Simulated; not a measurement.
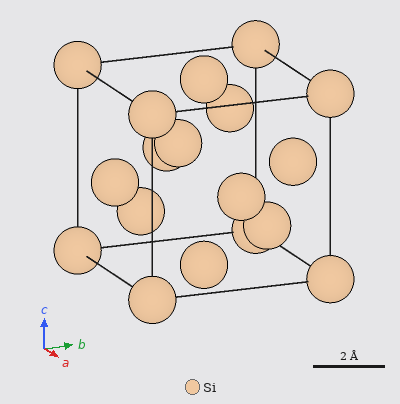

Structure drawing (spheres-only), viewed slightly off an axis. The frame is the conventional unit cell; atoms at its boundary are shown with their periodic copies.

Si, space group Fd-3m (No. 227), a = 5.47 Å, b = 5.47 Å, c = 5.47 Å, α = 90.00°, β = 90.00°, γ = 90.00°.

Level of theory and settings: unnamed code, DFT PBE, scalar-relativistic, plane waves, PAW, a cutoff energy of 420 eV, k-points about 0.25 Å⁻¹ apart, no spin polarisation.

**Does it come out as a metal, or with a gap?**

A semiconductor at this level, with a gap of 0.65 eV on the k-mesh (the true edges may lie between mesh points, so the gap can be somewhat smaller).

**How strongly do the electrons screen (ε∞)?**

ε∞ averages 13.0.

The initial geometry was a structure listed in the Materials Project. Earlier steps of the study may have refined or changed the cell and positions. A calculation with the program used it as input.

The PBE phonon run behind this took 24 s of wall time on 8 threads of Intel Xeon at 2.5 GHz (Skylake/Cascade Lake), with a peak memory of 0.47 GiB. The host was shared, so the time is rough. The program was a development build.
